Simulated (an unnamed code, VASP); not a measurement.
## GaP: VASP beside the unnamed code

Wanted: the spread between two codes on one cell, functional and k mesh. The cell comes out of the VASP series on this material, whose earlier steps may have relaxed, scaled or displaced it; both programs get it as it stands.

Method: plane waves, with VASP 6.6.1 beside it; relaxation of cell and atoms at LDA, in the unnamed code.

## 1. The structure

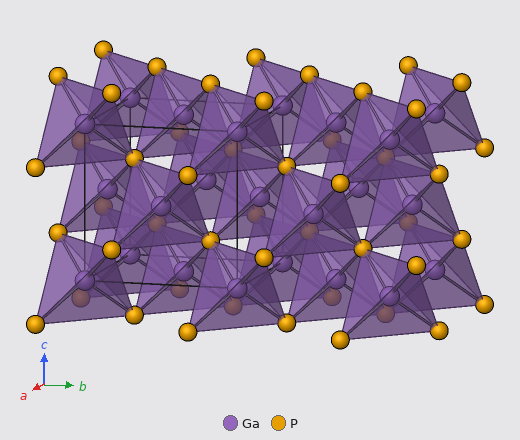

The starting structure, seen slightly off an axis (gallium purple, phosphorus orange). 1×2×1 cells are drawn. This picture shows the conventional cell, with its axes. Some periodic images of atoms are drawn too.

## 2. VASP: relaxation of cell and atoms, LDA

The relaxed volume is the usual yardstick between codes: its relative difference is about their pressure difference at one cell divided by the bulk modulus.

Lines of VASP's logs that name or quote its potential files are left out.

INCAR reads:

```
SYSTEM = GaP
PREC = Accurate
ENCUT = 500
EDIFF = 1E-07
NELM = 100
ISMEAR = 0
SIGMA = 0.03
LREAL = .FALSE.
ALGO = Normal
GGA = CA
NBANDS = 15
LORBIT = 11
LWAVE = .FALSE.
LCHARG = .FALSE.
KPAR = 4
IBRION = 2
NSW = 50
ISIF = 3
EDIFFG = -0.002
```

POSCAR reads:

```
GaP
1.0
    0.0000000000      2.6967765101      2.6967765101
    2.6967765101      0.0000000000      2.6967765101
    2.6967765101      2.6967765101      0.0000000000
Ga P
1 1
Direct
    0.0000000000      0.0000000000      0.0000000000
    0.7500000000      0.7500000000      0.7500000000
```

KPOINTS reads:

```
Automatic mesh
0
Gamma
8 8 8
0 0 0
```

PAW data sets: Ga_d and P (LDA family, release 64).

Launch:

```bash
> mpirun -np 4 vasp_std
```

Numbers of over 12 decimals in the logs are rounded to 6 here.

The program printed:

```text
[banner, memory and clock lines left out]
running    4 mpi-ranks, on    1 nodes
 distrk:  each k-point on    1 cores,    4 groups
 distr:  one band on    1 cores,    1 groups

 POSCAR found type information on POSCAR GaP
 POSCAR found :  2 types and       2 ions
 LDA part: xc-table for (Slater(with rela. corr.)+CA(PZ))
 , standard interpolation
 POSCAR, INCAR and KPOINTS ok, starting setup
 FFT: planning ... GRIDC
 FFT: planning ... GRID_SOFT
 FFT: planning ... GRID
 WAVECAR not read
 entering main loop
       N       E                     dE             d eps       ncg     rms          rms(c)
DAV:   1     0.801401007056E+02    0.80140E+02   -0.89432E+03   886   0.172E+03
DAV:   2    -0.460823480367E+01   -0.84748E+02   -0.80292E+02   975   0.312E+02
DAV:   3    -0.106867822995E+02   -0.60785E+01   -0.60556E+01  1080   0.683E+01
DAV:   4    -0.107826947010E+02   -0.95912E-01   -0.95891E-01  1078   0.918E+00
DAV:   5    -0.107844884750E+02   -0.17938E-02   -0.17937E-02  1158   0.108E+00    0.448E+00
DAV:   6    -0.105059792178E+02    0.27851E+00   -0.38780E-01  1347   0.113E+01    0.289E+00
DAV:   7    -0.104553753862E+02    0.50604E-01   -0.93903E-02  1163   0.225E+00    0.107E+00
DAV:   8    -0.104507213666E+02    0.46540E-02   -0.12267E-02  1074   0.129E+00    0.209E-01
DAV:   9    -0.104506849490E+02    0.36418E-04   -0.10486E-03  1286   0.426E-01    0.640E-02
DAV:  10    -0.104506824396E+02    0.25093E-05   -0.52738E-05  1336   0.892E-02    0.254E-02
DAV:  11    -0.104506885607E+02   -0.61211E-05   -0.88055E-06  1122   0.449E-02    0.749E-03
DAV:  12    -0.104506883549E+02    0.20576E-06   -0.51934E-07  1003   0.806E-03    0.503E-03
DAV:  13    -0.104506883299E+02    0.25011E-07   -0.21214E-07  1001   0.479E-03
   1 F= -.10450688E+02 E0= -.10450688E+02  d E =-.104507E+02
 curvature:   0.00 expect dE= 0.000E+00 dE for cont linesearch  0.000E+00
 trial: gam= 0.00000 g(F)=  0.160E-45 g(S)=  0.393E-07 ort = 0.000E+00 (trialstep = 0.100E+01)
 search vector abs. value=  0.394E-07
 reached required accuracy - stopping structural energy minimisation
```

OUTCAR, selected parts (step 2):

```text
ion  position               nearest neighbor table
   1  0.000  0.000  0.000-   2 2.34   2 2.34   2 2.34   2 2.34
   2  0.750  0.750  0.750-   1 2.34   1 2.34   1 2.34   1 2.34

  LATTYP: Found a face centered cubic cell.
 ALAT       =     5.3935530202

 Subroutine GETGRP returns: Found 24 space group operations
 (whereof 24 operations were pure point group operations)

The static configuration has the point symmetry T_d .

 Found     29 irreducible k-points:

   k-points           NKPTS =     29   k-points in BZ     NKDIM =     29   number of bands    NBANDS=     15

   dimension x,y,z NGX =    28 NGY =   28 NGZ =   28
   dimension x,y,z NGXF=    56 NGYF=   56 NGZF=   56

   ENCUT  =  500.0 eV  36.75 Ry    6.06 a.u.   6.95  6.95  6.95*2*pi/ulx,y,z

   NELECT =      18.0000    total number of electrons

 k-points in reciprocal lattice and weights: Automatic mesh
   0.00000000  0.00000000  0.00000000       0.002
   0.12500000  0.00000000  0.00000000       0.016
   0.25000000  0.00000000  0.00000000       0.016
   0.37500000  0.00000000  0.00000000       0.016
   0.50000000  0.00000000  0.00000000       0.008
   0.12500000  0.12500000  0.00000000       0.012
   0.25000000  0.12500000  0.00000000       0.047
   0.37500000  0.12500000  0.00000000       0.047
   0.50000000  0.12500000  0.00000000       0.047
[...]
-0.37500000  0.50000000  0.12500000       0.023
  -0.25000000  0.50000000  0.25000000       0.012

 average (electrostatic) potential at core
       1 -66.2740       2 -84.3198

 E-fermi :   4.9628

 k-point     1 :       0.0000    0.0000    0.0000
  band No.  band energies     occupation
    ...
      5      -9.8204      2.00000
      6      -7.9154      2.00000
      7       4.8355      2.00000
      8       4.8355      2.00000
      9       4.8355      2.00000
     10       6.7346      0.00000
     11       8.6191      0.00000
     12       8.6191      0.00000
     13       8.6191      0.00000
     14      13.4703      0.00000
    ...

 k-point     2 :       0.1250    0.0000    0.0000
  band No.  band energies     occupation
    ...
      5      -9.8205      2.00000
      6      -7.7047      2.00000
      7       3.1593      2.00000
      8       4.5895      2.00000
      9       4.5895      2.00000
     10       7.3050      0.00000
     11       8.9868      0.00000
     12       8.9868      0.00000
     13       9.2576      0.00000
     14      13.9958      0.00000
    ...

 k-point     3 :       0.2500    0.0000    0.0000
  band No.  band energies     occupation
    ...
      5      -9.8191      2.00000
      6      -7.1053      2.00000
      7       0.8348      2.00000
      8       4.1333      2.00000
      9       4.1333      2.00000
     10       6.9485      0.00000
     11       9.5067      0.00000
     12       9.5067      0.00000
     13      11.1890      0.00000
     14      13.7965      0.00000
    ...

  Total        0.0007367      0.0007367      0.0007367      0.0000000      0.0000000     -0.0000000
  in kB        0.0300906      0.0300906      0.0300906      0.0000000      0.0000000     -0.0000000
  external PRESSURE =       0.0300906 kB  Pullay stress =       0.0000000 kB

  energy-cutoff  :      500.00
  volume of cell :       39.23
      direct lattice vectors                 reciprocal lattice vectors
     0.000000000  2.696776510  2.696776510    -0.185406539  0.185406539  0.185406539
     2.696776510  0.000000000  2.696776510     0.185406539 -0.185406539  0.185406539
     2.696776510  2.696776510  0.000000000     0.185406539  0.185406539 -0.185406539

 POSITION                                       TOTAL-FORCE (eV/Angst)
 -----------------------------------------------------------------------------------
      0.00000      0.00000      0.00000         0.000000      0.000000      0.000000
      4.04516      4.04516      4.04516        -0.000000     -0.000000     -0.000000
 -----------------------------------------------------------------------------------
    total drift:                               -0.000000     -0.000000     -0.000000

  FREE ENERGIE OF THE ION-ELECTRON SYSTEM (eV)
  ---------------------------------------------------
  free  energy   TOTEN  =       -10.4506883299 eV

  energy  without entropy=      -10.4506883299  energy(sigma->0) =      -10.45068833

 reached required accuracy - stopping structural energy minimisation

 total charge
# of ion       s       p       d       tot
------------------------------------------
    1        0.877   0.894  10.017  11.789
    2        1.022   1.534   0.000   2.556
--------------------------------------------------
tot          1.900   2.428  10.017  14.345

[... 3 further parts left out ...]
```

CONTCAR:

```
GaP
   1.00000000000000
     0.0000000000000000    2.6967765100999999    2.6967765100999999
     2.6967765100999999    0.0000000000000000    2.6967765100999999
     2.6967765100999999    2.6967765100999999    0.0000000000000000
  Ga              P
     1     1
Direct
     0.0000000000000000    0.0000000000000000    0.0000000000000000
     0.7500000000000000    0.7500000000000000    0.7500000000000000
```

## 3. The unnamed code: relaxation of cell and atoms, LDA

The unnamed code runs on its default PAW (the set named soft_2) files.

The same cell, functional (in two slightly different forms), mesh and smearing now go to the unnamed code, which takes its cutoff from its data sets.

input.yaml reads:

```yaml
crystal:
  lattice:
    - [0.0, 2.6967765101, 2.6967765101]
    - [2.6967765101, 0.0, 2.6967765101]
    - [2.6967765101, 2.6967765101, 0.0]
  atoms:
    - { symbol: Ga, position: [0.0, 0.0, 0.0] }
    - { symbol: P, position: [0.75, 0.75, 0.75] }
hamiltonian:
  xc: lda
  pseudopotentials: { kind: paw }
kpoints:
  mp_grid: { grid: [8, 8, 8] }
scf:
  occupations: { method: gaussian, width: 0.03 }
relax:
  f_tol: 0.01
  max_steps: 60
  cell: { stress_tol: 0.05 }
output:
  forces: true
  stress: true
```

Launch:

```bash
> dft run input.yaml --threads 4 --pin off --max-ram 9216MiB --backend cpu --events-out ev --progress --plain --runs-dir out
```

The program printed:

```text
Engine: dft, aarch64-unknown-linux-gnu
Pseudopotentials: kind: paw
Pseudopotential: Ga, paw, valence charge 13, recommended cutoff 420 eV (normal), Ga.paw
Pseudopotential: P, paw, valence charge 5, recommended cutoff 420 eV (normal), P.paw
Functional definition: SPW92
  exchange = slater_x
  correlation = pw_c
Crystal: 2 atoms, lattice volume = 39.225 Å³
Basis set: ecut = 420 eV, 749 PW (Γ)
Bands: 13, of which v1, the nominal top of the filled ones, is band 9 counted from 1 (8 counted from 0)
Symmetry: 24 space group operations
Space group: F-43m (ITA 216), of the structure as read, at distance tolerance 3.4e-5 Å
k-points: 29 of 512 (time reversal used)
Non-local potential: Ga, projectors of the file, l = 0: 2, l = 1: 2, l = 2: 3, l = 3: 1
Non-local potential: P, projectors of the file, l = 0: 2, l = 1: 2, l = 2: 2
PAW form: soft (Blöchl's): semilocal exchange-correlation on the pseudo side does not see the compensation charge
PAW frozen core: Ga, regenerated for the run's functional, and the local potential with it (the file was generated under x = pbe(κ = 0.804, μ = 0.219515), c = pbe(β = 0.066725))
PAW frozen core: P, regenerated for the run's functional, and the local potential with it (the file was generated under x = pbe(κ = 0.804, μ = 0.219515), c = pbe(β = 0.066725))
PAW one-centre angular grid: Ga, 590 points (default); XC on 64 Gauss nodes
PAW one-centre angular grid: P, 110 points (default); XC on 64 Gauss nodes
Initial density: superposition of atomic densities (neutral atoms: chi_scale 0, normalization atom), corrected by the library's trained network
Initial wavefunctions: pseudopotential atomic-orbital guess
Functional: x = slater, c = lda
SCF iter   1: F=—  HF=-4433.771629 eV  |F-HF|=—  |Δ(HF+E_count)|=         —  Δρ=6.36e-3  dr2=1.58e-2  ethr=1.77e-3  ⟨swp⟩=6.2  Hψ=2543  notcnv=0
preconditioner: auto → none  [insulator: Δε(μ)=1.375 eV  Ē_g=15.641 eV  σ=0.030 eV  W_gap=1.00  n_scr=14 (ndim 8)  ℏωp=25.2 eV  f_vac=0.009  D(μ)=0.00/eV (n_scr^D=0)  ε∞_Penn≈3.6]
SCF iter   2: F=—  HF=-4433.766055 eV  |F-HF|=—  |Δ(HF+E_count)|=   5.57e-3  Δρ=3.11e-3  dr2=1.61e-3  ethr=8.76e-5  ⟨swp⟩=3.1  Hψ=854  notcnv=0
SCF iter   3: F=—  HF=-4433.765641 eV  |F-HF|=—  |Δ(HF+E_count)|=   4.14e-4  Δρ=9.68e-4  dr2=2.77e-4  ethr=8.93e-6  ⟨swp⟩=2.0  Hψ=748  notcnv=0
SCF iter   4: F=—  HF=-4433.765535 eV  |F-HF|=—  |Δ(HF+E_count)|=   1.06e-4  Δρ=3.71e-4  dr2=2.38e-5  ethr=1.54e-6  ⟨swp⟩=2.0  Hψ=629  notcnv=0
SCF iter   5: F=—  HF=-4433.765529 eV  |F-HF|=—  |Δ(HF+E_count)|=   5.65e-6  Δρ=1.89e-5  dr2=9.49e-8  ethr=1.32e-7  ⟨swp⟩=3.0  Hψ=650  notcnv=0
SCF iter   6: F=-4433.765529 eV  HF=-4433.765529 eV  |F-HF|=4.25e-9  |Δ(HF+E_count)|=   9.53e-9  Δρ=3.75e-6  dr2=6.38e-9  ethr=5.27e-10  ⟨swp⟩=2.3  Hψ=1399  notcnv=0
SCF 1 converged in 6 iterations: F = -4433.765529 eV  dr2 = 6.38e-9
  greatest PAW one-centre occupation: 0.994 electrons in one spin orbital (limit 2), on the Ga atom at site 0 (counted from 0), in its partial waves of l = 2
relax step   1: F+E_penalty+E_count = -4433.76552900 eV  Δ(F+E_penalty+E_count) = +0.000e0 eV  max|allowed force component| = 2.683e-16 eV/Å  Δτ_max = 0.0000 Å  P = -0.117 GPa  Ω = 39.225 Å³  (6 SCF iters, dr2 threshold 1.00e-7 eV, accepted)
[...]
relax step   2: F+E_penalty+E_count = -4433.76555652 eV  Δ(F+E_penalty+E_count) = -2.752e-5 eV  max|allowed force component| = 8.211e-17 eV/Å  Δτ_max = 0.0000 Å  P = -0.037 GPa  Ω = 39.190 Å³  energy of the carried Pulay correction = +1.066e-5 eV  (3 SCF iters, dr2 threshold 3.45e-8 eV, accepted)
[...]
relax step   3: F+E_penalty+E_count = -4433.76554941 eV  Δ(F+E_penalty+E_count) = +7.113e-6 eV  max|allowed force component| = 6.129e-17 eV/Å  Δτ_max = 0.0000 Å  P = -0.037 GPa  Ω = 39.190 Å³  stress off target by 3.72e-2 GPa  SCF on the basis re-selected at this cell (its energy is not comparable with the rows above)  (5 SCF iters)
basis re-selected at this cell: Δ(F+E_penalty+E_count) = +7.113e-6 eV, ΔP = -0.000 GPa vs the last step (what re-selecting the basis moved, of the pressure what is left beyond the Pulay correction that the steps carried, after the strain that the cell walked since its last selection, with what the two solves' SCF thresholds leave and, on support functions, any second-order correction that the steps lacked; it is no m [...]
SCF converged after 5 iterations
Free energy (F): -4433.765549 eV
Harris-Foulkes:  -4433.765549 eV  (|F-HF|=6.37e-12)
Internal energy: -4433.765549 eV  (E = F + TS)
E sigma→0 (E₀):  -4433.765549 eV
Fermi energy:    7.972660 eV
--- Per-component energies (eV) ---
  E_band       = -58.429661
  E_kinetic    = 187.681460
  E_local      = -2184.124919  (includes V_loc(G=0)·N_el)
  E_nonlocal   = 462.042804
  E_hartree    = 1009.120806
  E_xc         = -130.654157
  E_vxc        = -120.339881  (∫ρ·V_xc dr)
  E_paw        = -2452.777530  (= ΣΔE_a)
  E_vpaw       = -421.930732  (= ΣTr[D̂ρ^β])
  E_aug_tail   = -0.000126  (compensation charges beyond the density's cutoff)
  E_ewald      = -1326.899717
  E_core_change = 1.845831  (= ΣΔE_core)
  E_smearing   = -0.000000  (= −TS)
  E_closure    = 0.000000  (closes the sum)
  Σ components = -4433.765549   (vs F -4433.765549, Δ=0.00e0)
--- Forces (eV/Å), atoms counted from 1 ---
  atom   1  Ga    -0.00000000     0.00000000     0.00000000
  atom   2  P     -0.00000000    -0.00000000    -0.00000000
  max |Σ_I F_I| component: 8.33e-17 eV/Å
--- Stress (GPa, compression-positive) ---
       -0.037174       0.000000       0.000000
        0.000000      -0.037174       0.000000
        0.000000       0.000000      -0.037174
  P = ⅓ Tr σ = -0.0372 GPa (-0.372 kbar)
--- Relaxed structure (2 steps of the walk, 2 accepted, 1 SCFs on fresh bases) ---
  F+E_penalty+E_count = -4433.76554941 eV   max|allowed force component| = 6.129e-17 eV/Å   (the final SCF, on the basis selected at the relaxed cell)
  cell:  # Å, volume = 39.1901 Å³
    - [0, 2.695973, 2.695973]
    - [2.695973, 0, 2.695973]
    - [2.695973, 2.695973, 0]
  atoms:
    - { symbol: Ga, position: [0, 0, 0] }
    - { symbol: P, position: [0.75, 0.75, 0.75] }
```

Elapsed: 3.3 s, on 4 threads of Arm Neoverse N1, shared host; peak memory 0.3 GiB.

## 4. Comparison

Known differences besides the PAW data sets themselves: the two LDA forms differ slightly; both relaxations stop at a tolerance, which leaves soft axes loose, and VASP keeps its plane-wave basis; the cutoff is 420 eV in the unnamed code and 500 eV in VASP; the unnamed code makes its cores anew for this functional, VASP keeps those of its LDA data sets; the unnamed code adds a Pulay correction to the stress that steers its cell, VASP none. Total energies have different zeros and are not compared.

The two programs side by side:

| quantity | unnamed code | VASP | difference |
| --- | --- | --- | --- |
| volume (Å³) | 39.19 | 39.23 | -0.09 % |
| edge a after relaxation, in the typed setting (Å) | 3.813 | 3.814 | -0.03 % |

The walks stopped with -0.04 GPa left in the unnamed code and 0.00 GPa in VASP; each walk ends within a tolerance, so the volume difference is uncertain by about these residues over the bulk modulus, most in soft cells.

## 5. Outcome

```
difference in volume (relaxation of cell and atoms, LDA) : -0.089 %
```

What this shows: The difference in volume is -0.089 % (relaxation of cell and atoms, LDA), within the 1.2 % picked in this series as the mark of a large difference, as far as the stopping tolerances let one tell. How closely two codes agree says nothing of how well the functional describes the real material.

[Lines on the potential files, build, host, timing and source positions are cut from VASP's logs without a mark.]

[Logs are printed without paths, hosts, clocks, repeated set-up lines and the standing remarks that a program may print on its own settings, such as how far it seeks lower states.]

[Hosts, paths, dates, database ids (printed as entryN), source tags and the programs' standing remarks are cut or masked in the printed files.]
